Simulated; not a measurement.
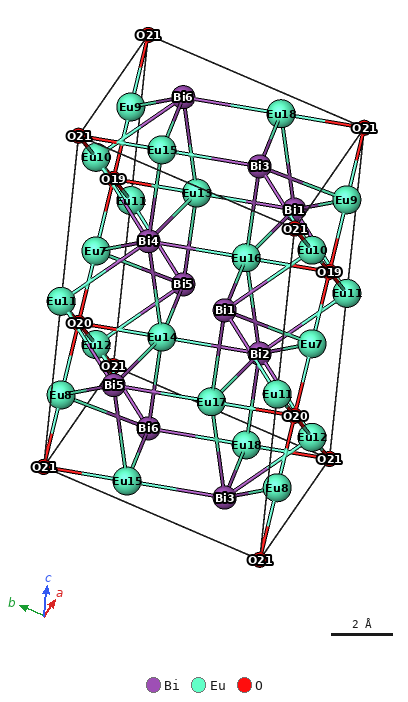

The structure as given in the input (ball-and-stick view of the cell of the calculation, seen at an oblique angle; atoms are numbered from 1 in the order of the input). An atom can appear more than once, as a periodic image.

## Single-point calculation of Eu4Bi2O (part 1 of 3)

System: Eu4Bi2O (21 atoms in the cell).
Method: DFT PBE+U, scalar-relativistic, plane waves, PAW, Ueff = 6 eV on Eu f, spin-polarised.

The structure derives from a Materials Project entry. It belongs to a series of runs on one base structure; here: the perfect crystal in a cell of 21 atoms. Figures and captions count atoms from 1; the log counts them from 0 in places.

**Input**
```yaml
crystal:
  lattice:
    - [-5.008893319, -5.008893319, 0.0]
    - [-2.5044466595, -2.5044466595, 8.7211614842]
    - [-10.017786638, 5.008893319, 0.0]
  atoms:
    - { symbol: Bi, position: [0.0273174767, 0.27869838, 0.6666666667] }
    - { symbol: Bi, position: [0.6939841433, 0.27869838, 0.3333333333] }
    - { symbol: Bi, position: [0.36065081, 0.27869838, 0.0] }
    - { symbol: Bi, position: [0.3060158567, 0.72130162, 0.6666666667] }
    - { symbol: Bi, position: [0.9726825233, 0.72130162, 0.3333333333] }
    - { symbol: Bi, position: [0.63934919, 0.72130162, 1.0] }
    - { symbol: Eu, position: [0.5, 0.0, 0.5], spin: 7.4 }
    - { symbol: Eu, position: [0.1666666667, 0.0, 0.1666666667], spin: 7.4 }
    - { symbol: Eu, position: [0.8333333333, 0.0, 0.8333333333], spin: 7.4 }
    - { symbol: Eu, position: [0.3333333333, 0.0, 0.8333333333], spin: 7.4 }
    - { symbol: Eu, position: [1.0, 0.0, 0.5], spin: 7.4 }
    - { symbol: Eu, position: [0.6666666667, 0.0, 0.1666666667], spin: 7.4 }
    - { symbol: Eu, position: [0.8326371182, 0.668059097, 0.6666666667], spin: 7.56 }
    - { symbol: Eu, position: [0.4993037848, 0.668059097, 0.3333333333], spin: 7.56 }
    - { symbol: Eu, position: [0.1659704515, 0.668059097, 1.0], spin: 7.56 }
    - { symbol: Eu, position: [0.5006962152, 0.331940903, 0.6666666667], spin: 7.56 }
    - { symbol: Eu, position: [0.1673628818, 0.331940903, 0.3333333333], spin: 7.56 }
    - { symbol: Eu, position: [0.8340295485, 0.331940903, 0.0], spin: 7.56 }
    - { symbol: O, position: [0.6666666667, 0.0, 0.6666666667] }
    - { symbol: O, position: [0.3333333333, 0.0, 0.3333333333] }
    - { symbol: O, position: [1.0, 0.0, 0.0] }
basis:
  ecutwfc: 420
  xc_grid: 2
kpoints:
  mp_grid: { grid: [4, 4, 4], shift: [0.0, 0.0, 0.0] }
hamiltonian:
  xc: pbe
  hubbard: { sites: [{ species: Eu, l: f, u_eff: 6.0 }] }
scf:
  occupations: { method: gaussian, width: 0.05 }
  lower_state_search: "off"
output:
  forces: true
  stress: true
  eigenvalues: true
  populations: true
  write_density: true
  write_potential: true
  elf: true
  volumetric_format: npy
magnetization:
  spin_polarized: true
```

Run on 8 threads of Intel Xeon (Sapphire Rapids), 64 GiB of memory available, shared host.

Launched with:
```bash
dft run input.yaml --threads 8 --pin off --max-ram 14336MiB --backend cpu --events-out ev --progress --plain --runs-dir out
```

**What the program printed**
```
Bi: projections on atomic orbitals take those of the free atom [Xe 4f14] 5d10 6s2 6p3, of charge +0.00 (hamiltonian.pseudopotentials.projection_atoms); the dataset's partial waves leave at most 4.7e-5 of an orbital's norm unspanned inside its sphere
Eu: projections on atomic orbitals take those of the free atom [Kr 4d10] 4f7 5s2 5p6 5d0 6s2, of charge +0.00 (hamiltonian.pseudopotentials.projection_atoms); the dataset's partial waves leave at most 1.0e-3 of an orbital's norm unspanned inside its sphere
O: projections on atomic orbitals take those of the free atom [He] 2s2 2p4, of charge +0.00 (hamiltonian.pseudopotentials.projection_atoms); the dataset's partial waves leave at most 1.9e-8 of an orbital's norm unspanned inside its sphere
Engine: dft, x86_64-unknown-linux-gnu
Pseudopotentials: kind: paw
Pseudopotential: Bi, paw, valence charge 15, recommended cutoff 420 eV (normal), Bi.paw
Pseudopotential: Eu, paw, valence charge 17, recommended cutoff 420 eV (normal), Eu.paw
Pseudopotential: O, paw, valence charge 6, recommended cutoff 420 eV (normal), O.paw
Functional definition: PBE
  parameter kappa = 0.804
  parameter beta = 0.06672455060314922
  exchange = pbe_x(kappa = kappa, mu = beta*pi^2/3)
  correlation = pbe_c(beta = beta)
Crystal: 21 atoms, lattice volume = 656.416 Å³
Basis set: ecut = 420 eV, 12821 PW (Γ), exchange–correlation on 96×128×150 points (8 copies of the dense FFT grid, shifted against one another)
Bands: 242, of which v1, the nominal top of the filled ones, is band 156 counted from 1 (155 counted from 0)
Symmetry: 24 space group operations
Space group: I4/mmm (ITA 139), of the structure as read, at distance tolerance 8.7e-5 Å
Magnetic group: BNS 139.531 (UNI 1191), of the structure as read, at distance tolerance 8.7e-5 Å
k-points: 18 of 64
Non-local potential: Bi, projectors of the file, l = 0: 2, l = 1: 2, l = 2: 2, l = 3: 2
Non-local potential: Eu, projectors of the file, l = 0: 3, l = 1: 2, l = 2: 2, l = 3: 3
Non-local potential: O, projectors of the file, l = 0: 2, l = 1: 2, l = 2: 1
PAW form: soft (Blöchl's): semilocal exchange-correlation on the pseudo side does not see the compensation charge
PAW one-centre angular grid: Bi, 590 points (default); XC on 64 Gauss nodes
PAW one-centre angular grid: Eu, 590 points (default); XC on 64 Gauss nodes
PAW one-centre angular grid: O, 110 points (default); XC on 64 Gauss nodes
Initial density: superposition of atomic densities (chi_scale 0.1, normalization cell, long waves kept (reshape's long-wave potential 0.80 eV rms))
Starting moments: Σ|m| = 89.76 μB on 12 of 21 sites
Initial wavefunctions: pseudopotential atomic-orbital guess
Functional: x = pbe(κ = 0.804, μ = 0.2195149727645171), c = pbe(β = 0.06672455060314922)
SCF iter   1: F=—  HF=-181278.333885 eV  |F-HF|=—  |Δ(HF+E_count)|=         —  Δρ=2.60e-1 (↑2.60e-1 ↓2.01e-1)  dr2=4.18e1  dr2_m=3.18e2  M=84.000 μB ∫|m|=87.993 μB  β_m=1.00  ethr=3.10e-3  ⟨swp⟩=6.3  Hψ=37258  notcnv=0  defer=22
preconditioner: auto → Resta (q_TF=auto, 2.410 Å⁻¹)  ε∞=3.3  [insulator: Δε(μ)=0.137 eV  Ē_g=16.254 eV  σ=0.050 eV  W_gap=0.66  n_scr=156 (ndim 8)  ℏωp=24.6 eV  f_vac=0.000  D(μ)=0.48/eV (n_scr^D=0)  ε∞_Penn≈3.3]
spin=Collinear: Resta preconditioning applied to the charge; magnetization (m = ρ↑ − ρ↓) channel mixes plain (no charge-response kernel on spin).
SCF iter   2: F=—  HF=-181206.110099 eV  |F-HF|=—  |Δ(HF+E_count)|=    7.22e1  Δρ=4.37e-2 (↑4.37e-2 ↓2.12e-2)  dr2=1.02e1  dr2_m=5.41e0  M=84.000 μB ∫|m|=86.489 μB  β_m=1.00  ethr=3.10e-3  ⟨swp⟩=4.6  Hψ=23308  notcnv=0  defer=1353
SCF iter   3: F=—  HF=-181235.458426 eV  |F-HF|=—  |Δ(HF+E_count)|=    2.93e1  Δρ=1.18e-2 (↑1.18e-2 ↓6.18e-3)  dr2=2.30e0  dr2_m=1.43e-1  M=84.000 μB ∫|m|=86.125 μB  β_m=1.00  ethr=3.10e-3  ⟨swp⟩=6.1  Hψ=22275  notcnv=0  defer=1367
SCF iter   4: F=—  HF=-181266.496042 eV  |F-HF|=—  |Δ(HF+E_count)|=    3.10e1  Δρ=4.70e-3 (↑4.21e-3 ↓4.70e-3)  dr2=3.01e-1  dr2_m=7.34e-2  M=84.000 μB ∫|m|=86.057 μB  β_m=0.30  ethr=7.38e-4  ⟨swp⟩=7.2  Hψ=23510  notcnv=0  defer=1403
SCF iter   5: F=—  HF=-181284.811205 eV  |F-HF|=—  |Δ(HF+E_count)|=    1.83e1  Δρ=5.34e-3 (↑2.95e-3 ↓5.34e-3)  dr2=7.90e-2  dr2_m=9.52e-2  M=84.000 μB ∫|m|=85.999 μB  β_m=0.30  ethr=9.65e-5  ⟨swp⟩=6.1  Hψ=22091  notcnv=0  defer=1386
Mixer restart at iter 5: flushing history
spin-set hold released at iteration 5 (site moments contracting): the magnetisation degrees of freedom join the quasi-Newton model from the next iteration; the mixer history was flushed
SCF iter   6: F=—  HF=-181292.041479 eV  |F-HF|=—  |Δ(HF+E_count)|=    7.23e0  Δρ=5.48e-3 (↑3.12e-3 ↓5.48e-3)  dr2=5.27e-2  dr2_m=1.07e-1  M=84.000 μB ∫|m|=85.964 μB  β_m=0.63  ethr=2.53e-5  ⟨swp⟩=6.1  Hψ=19442  notcnv=0  defer=1388
SCF iter   7: F=—  HF=-181300.167962 eV  |F-HF|=—  |Δ(HF+E_count)|=    8.13e0  Δρ=3.33e-3 (↑3.33e-3 ↓1.60e-3)  dr2=1.88e-2  dr2_m=3.59e-2  M=84.000 μB ∫|m|=85.912 μB  β_m=0.78  ethr=1.69e-5  ⟨swp⟩=7.2  Hψ=23825  notcnv=0  defer=1445
SCF iter   8: F=—  HF=-181300.190863 eV  |F-HF|=—  |Δ(HF+E_count)|=   2.29e-2  Δρ=1.24e-3 (↑1.24e-3 ↓7.66e-4)  dr2=2.08e-2  dr2_m=1.01e-3  M=84.000 μB ∫|m|=85.957 μB  β_m=0.65  ethr=6.04e-6  ⟨swp⟩=4.9  Hψ=19179  notcnv=0  defer=1392
SCF iter   9: F=—  HF=-181300.181893 eV  |F-HF|=—  |Δ(HF+E_count)|=   8.97e-3  Δρ=3.27e-4 (↑3.27e-4 ↓2.09e-4)  dr2=5.47e-4  dr2_m=3.26e-4  M=84.000 μB ∫|m|=85.946 μB  β_m=0.67  ethr=6.04e-6  ⟨swp⟩=4.4  Hψ=16062  notcnv=0  defer=1379
SCF iter  10: F=—  HF=-181300.182015 eV  |F-HF|=—  |Δ(HF+E_count)|=   1.22e-4  Δρ=1.36e-4 (↑1.36e-4 ↓8.98e-5)  dr2=2.39e-4  dr2_m=1.86e-5  M=84.000 μB ∫|m|=85.952 μB  β_m=0.54  ethr=1.75e-7  ⟨swp⟩=3.2  Hψ=15338  notcnv=0  defer=1375
SCF iter  11: F=—  HF=-181300.181955 eV  |F-HF|=—  |Δ(HF+E_count)|=   6.02e-5  Δρ=3.09e-5 (↑2.13e-5 ↓3.09e-5)  dr2=1.70e-5  dr2_m=1.17e-6  M=84.000 μB ∫|m|=85.953 μB  β_m=0.77  ethr=7.65e-8  ⟨swp⟩=2.3  Hψ=11722  notcnv=0  defer=1370
SCF iter  12: F=—  HF=-181300.182127 eV  |F-HF|=—  |Δ(HF+E_count)|=   1.72e-4  Δρ=2.22e-5 (↑2.22e-5 ↓1.38e-5)  dr2=1.03e-5  dr2_m=2.72e-7  M=84.000 μB ∫|m|=85.955 μB  β_m=0.63  ethr=5.44e-9  ⟨swp⟩=2.2  Hψ=13843  notcnv=0  defer=1369
SCF iter  13: F=—  HF=-181300.182126 eV  |F-HF|=—  |Δ(HF+E_count)|=   9.40e-7  Δρ=5.18e-6 (↑3.73e-6 ↓5.18e-6)  dr2=2.93e-7  dr2_m=4.33e-8  M=84.000 μB ∫|m|=85.956 μB  β_m=0.72  ethr=3.31e-9  ⟨swp⟩=2.1  Hψ=11076  notcnv=0  defer=1368
SCF iter  14: F=-181300.182126 eV  HF=-181300.182126 eV  |F-HF|=2.50e-9  |Δ(HF+E_count)|=   2.40e-7  Δρ=1.75e-6 (↑1.70e-6 ↓1.75e-6)  dr2=8.88e-8  dr2_m=6.18e-9  M=84.000 μB ∫|m|=85.956 μB  ethr=3.21e-11  ⟨swp⟩=25.7  Hψ=88244  notcnv=0
SCF 1 converged in 14 iterations: F = -181300.182126 eV  dr2 = 8.88e-8
  greatest PAW one-centre occupation: 1.000 electrons in one spin orbital (limit 2), on the Eu atom at site 11 (counted from 0), in its partial waves of l = 0
```

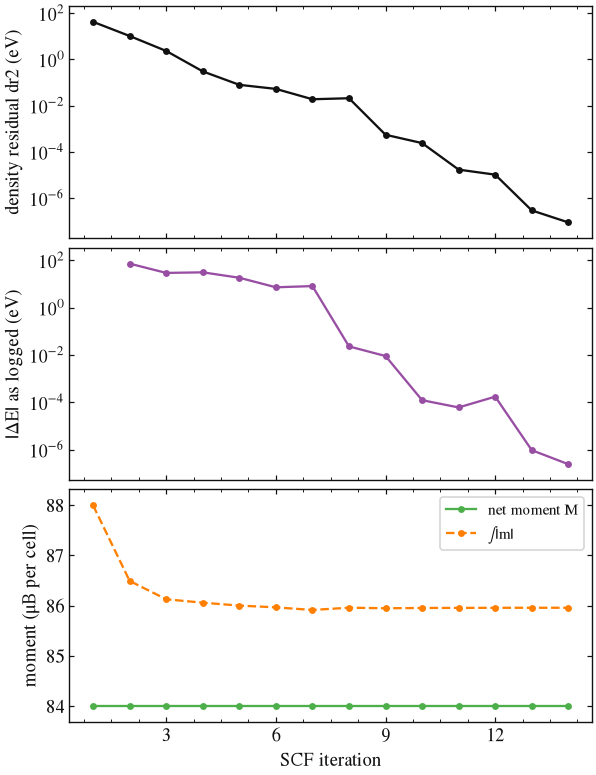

Convergence of the self-consistent field: density residual dr2, size of the energy change and magnetic moment against the SCF iteration. The residual falls almost steadily, with no more than small rises. The net moment stays at 84.0 μB per cell.

```
SCF converged after 14 iterations
Magnetization: 84.0000 μB (198.0000 up, 114.0000 down)
Absolute magnetization: 85.9688 μB (∫|ρ↑−ρ↓|, with the PAW one-centre terms)
Spin contamination: 0.1644 ħ² per cell (⟨S²⟩ above its minimum at these occupations)
Per-site moments (μB) at R_I (Å): [(-0.09763241707360162, 1.4007170465313696), (-0.09763241707359993, 1.4007170465313696), (-0.09763241707359963, 1.4007170465313696), (-0.09763241707360136, 1.4007170465313696), (-0.09763241707360218, 1.4007170465313696), (-0.09763241707360024, 1.4007170465313696), (6.728708766265385, 1.0330842470437502), (6.7287087662653855, 1.03308424704375), (6.728708766265383, 1.0330842470437498), (6.7287087662653855, 1.0330842470437502), (6.728708766265386, 1.0330842470437502), (6.728708766265386, 1.0330842470437502), (6.8725526806268435, 1.1941504650380943), (6.872552680626843, 1.1941504650380943), (6.872552680626843, 1.1941504650380943), (6.872552680626843, 1.1941504650380945), (6.872552680626843, 1.1941504650380945), (6.8725526806268435, 1.1941504650380945), (-0.09069339204929422, 1.0330842470437502), (-0.0906933920492943, 1.0330842470437502), (-0.09069339204929415, 1.0330842470437498)]
Free energy (F): -181300.182126 eV
Harris-Foulkes:  -181300.182126 eV  (|F-HF|=2.50e-9)
Internal energy: -181300.181522 eV  (E = F + TS)
E sigma→0 (E₀):  -181300.181824 eV
Entropy (-TS):   -0.000604 eV (-0.029 meV/atom)
Fermi energy:    10.366869 eV
--- Per-component energies (eV) ---
  E_band       = -880.259813
  E_kinetic    = 6546.292749
  E_local      = -36472.489846  (includes V_loc(G=0)·N_el)
  E_nonlocal   = 9261.266496
  E_hartree    = 14083.532069
  E_xc         = -3243.902693
  E_vxc        = -3569.195614  (∫ρ·V_xc dr)
  E_hubbard    = 1.303442  (on-site DFT+U / exact-exchange correction)
  E_vhub       = -248.858971  (the Hubbard potential's part of the band-sum identity)
  E_paw        = -141164.020925  (= ΣΔE_a)
  E_vpaw       = -4564.331740  (= ΣTr[D̂ρ^β])
  E_aug_tail   = 0.004554  (compensation charges beyond the density's cutoff)
  E_ewald      = -30312.167368
  E_smearing   = -0.000604  (= −TS)
  E_closure    = -0.000000  (closes the sum)
  Σ components = -181300.182126   (vs F -181300.182126, Δ=0.00e0)
--- Forces (eV/Å), atoms counted from 1 ---
  atom   1  Bi    -0.00000000    -0.00000000    -0.00062919
  atom   2  Bi    -0.00000000    -0.00000000    -0.00062919
  atom   3  Bi    -0.00000000     0.00000000    -0.00062919
  atom   4  Bi    -0.00000000     0.00000000     0.00062919
  atom   5  Bi    -0.00000000    -0.00000000     0.00062919
  atom   6  Bi     0.00000000    -0.00000000     0.00062919
  atom   7  Eu    -0.00000000     0.00000000     0.00000000
  atom   8  Eu    -0.00000000     0.00000000     0.00000000
  atom   9  Eu    -0.00000000     0.00000000     0.00000000
  atom  10  Eu    -0.00000000     0.00000000    -0.00000000
  atom  11  Eu    -0.00000000     0.00000000    -0.00000000
  atom  12  Eu    -0.00000000     0.00000000     0.00000000
  atom  13  Eu     0.00000000     0.00000000    -0.00484036
  atom  14  Eu    -0.00000000     0.00000000    -0.00484036
  atom  15  Eu    -0.00000000     0.00000000    -0.00484036
  atom  16  Eu    -0.00000000     0.00000000     0.00484036
  atom  17  Eu    -0.00000000     0.00000000     0.00484036
  atom  18  Eu    -0.00000000     0.00000000     0.00484036
  atom  19  O     -0.00000000    -0.00000000    -0.00000000
  atom  20  O     -0.00000000     0.00000000     0.00000000
  atom  21  O     -0.00000000    -0.00000000    -0.00000000
  max |Σ_I F_I| component: 1.59e-18 eV/Å
--- Stress (GPa, compression-positive) ---
       -0.001362      -0.002105       0.000000
       -0.002105      -0.001362       0.000000
       -0.000000       0.000000      -0.012022
  P = ⅓ Tr σ = -0.0049 GPa (-0.049 kbar)
--- Band table (eV; the first three rows and the last of 36) ---
  k-point 0 ↑: bands = ["-30.6097", "-30.6087", "-30.6087", "-30.6077", "-30.6076", "-30.6076", "-30.1224", "-30.0918", "-30.0918", "-30.0714", "-30.0714", "-30.0412", "-11.3946", "-11.3946", "-11.3943", "-11.3943", "-11.3941", "-11.3941", "-11.3936", "-11.3888", "-11.3884", "-11.3872", "-11.3872", "-11.3866", "-11.3866", "-11.3865", "-11.3865", "-11.3860", "-11.3840", "-11.3840", "-11.3824", "-11.3824", "-11.3820", "-11.3817", "-11.3817", "-11.3812", "-11.3811", "-11.3768", "-11.3747", "-11.3747",
      "-11.3747", "-11.3747", "-10.0533", "-10.0533", "-9.5330", "-9.5291", "-9.5172", "-9.5172", "-9.5064", "-9.5064", "-9.4798", "-9.4797", "-9.4764", "-9.4764", "-9.4704", "-9.4703", "-9.4624", "-9.4624", "-9.4479", "-9.4479", "-9.3803", "-9.3803", "-9.3191", "-9.3191", "-9.2704", "-9.2704", "-9.0545", "-9.0089", "-9.0089", "-8.9808", "-8.9808", "-8.9492", "-8.8580", "-8.8580", "-8.7467", "-8.7467", "-8.6596", "-8.6596", "-7.3806", "-6.3234",
      "-6.3234", "0.0820", "0.4437", "0.4437", "0.4574", "0.4756", "0.4756", "6.0806", "6.0806", "6.1385", "6.1385", "6.2385", "6.2385", "6.4246", "6.9922", "6.9923", "7.1729", "7.6631", "7.6631", "7.7660", "7.7660", "7.7892", "7.7892", "7.7902", "7.7902", "7.7928", "7.7929", "7.8067", "7.8067", "7.8306", "7.8348", "7.8348", "7.8557", "7.8672", "7.8672", "7.8700", "7.8809", "7.8837", "7.8837", "7.8848",
      "7.8848", "7.8974", "7.8974", "7.8977", "7.8995", "7.8995", "7.9002", "7.9002", "7.9079", "7.9079", "7.9086", "7.9086", "7.9119", "7.9119", "7.9174", "7.9225", "7.9225", "7.9279", "7.9279", "8.0053", "8.0053", "8.0854", "8.0854", "8.1439", "8.1915", "8.1915", "8.2295", "8.2295", "8.2458", "8.2459", "8.2620", "8.2722", "8.2722", "8.2778", "8.2778", "8.2809", "8.2809", "8.3339", "8.3339", "8.3466",
      "8.3466", "8.3709", "8.3710", "8.3753", "8.3860", "8.3860", "8.3900", "8.3900", "8.4239", "8.4239", "8.4408", "8.4408", "8.4508", "8.4583", "8.4583", "8.4872", "8.5028", "8.5028", "8.5159", "8.5159", "8.6718", "8.6765", "8.6765", "8.8306", "8.8306", "8.8425", "8.8425", "8.8678", "8.8678", "8.9187", "8.9187", "9.1428", "9.1428", "9.2072", "9.2073", "10.2219", "10.3506", "10.3506", "10.7055", "10.8325",
      "10.9127", "10.9381", "11.2067", "11.2673", "11.2673", "11.4706", "11.4707", "11.4761", "11.4761", "11.9031", "11.9031", "12.1119", "12.1119", "12.4027", "12.4945", "12.4945", "12.6456", "12.6456", "12.9408", "13.1597", "13.2256", "13.2256", "13.3146", "13.5229", "13.5229", "13.5501", "13.5501", "13.8635", "13.8635", "14.0623", "14.0623", "14.1271", "14.1271", "14.2954", "14.2954", "14.3740", "14.3741", "14.5782", "14.5782", "14.6001",
      "14.6001", "14.6344"]
```

Run time: the PBE+U single point behind this (21 atoms in its input) took 3 min (wall time) on 8 threads of Intel Xeon Platinum 8488C (Sapphire Rapids). The machine was shared with other jobs. The program was a development build.
